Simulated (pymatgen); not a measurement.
# Two forms of MnCuAs told apart by their powder lines

MnCuAs is shown here in two structures: tetragonal P4/nmm with a = 3.699 Å and c = 6.408 Å, and orthorhombic Pnma with a = 6.619 Å, b = 3.858 Å and c = 7.305 Å; both cells were computed by DFT. Both are simulations from the crystal structure: Cu Kα₁ radiation (1.5406 Å), from 10° to 55°, kinematic theory, B factors of 1.1 to 1.3 Å². Lines under 1 % of the strongest are left out.

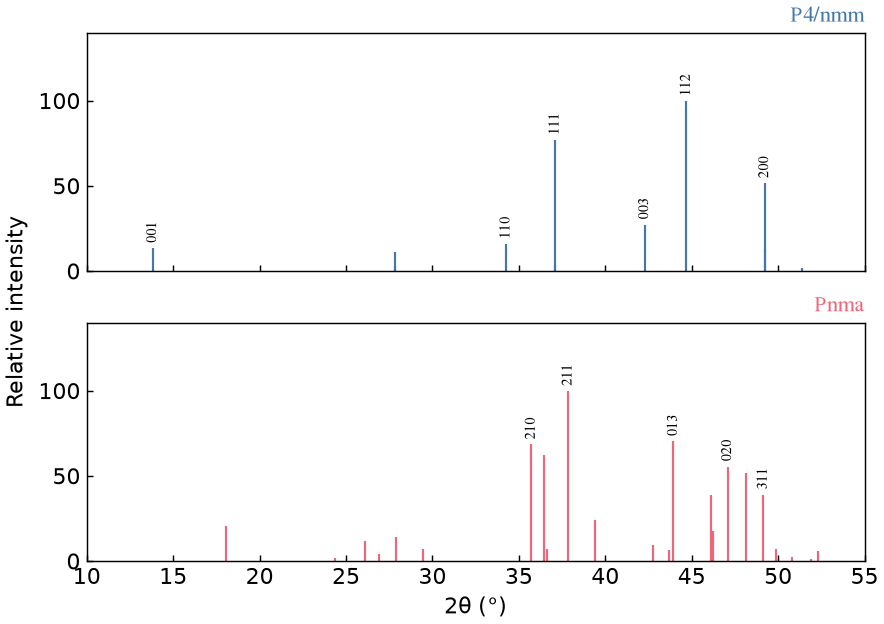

A line at 44.68° (100 %) points to P4/nmm: Pnma has none within 0.6° of it. A line at 37.84° (100 %) points to Pnma: P4/nmm has none within 0.6° of it. The P4/nmm form takes 14.6 Å³ an atom, the Pnma form 15.5 Å³. The simulation doesn't tell which of the two is stable.

What the underlying runs cost (pymatgen, X-ray powder pattern, MnCuAs): 2 runs, 1.5 s each, on 1 thread of Arm Neoverse V1, shared host.
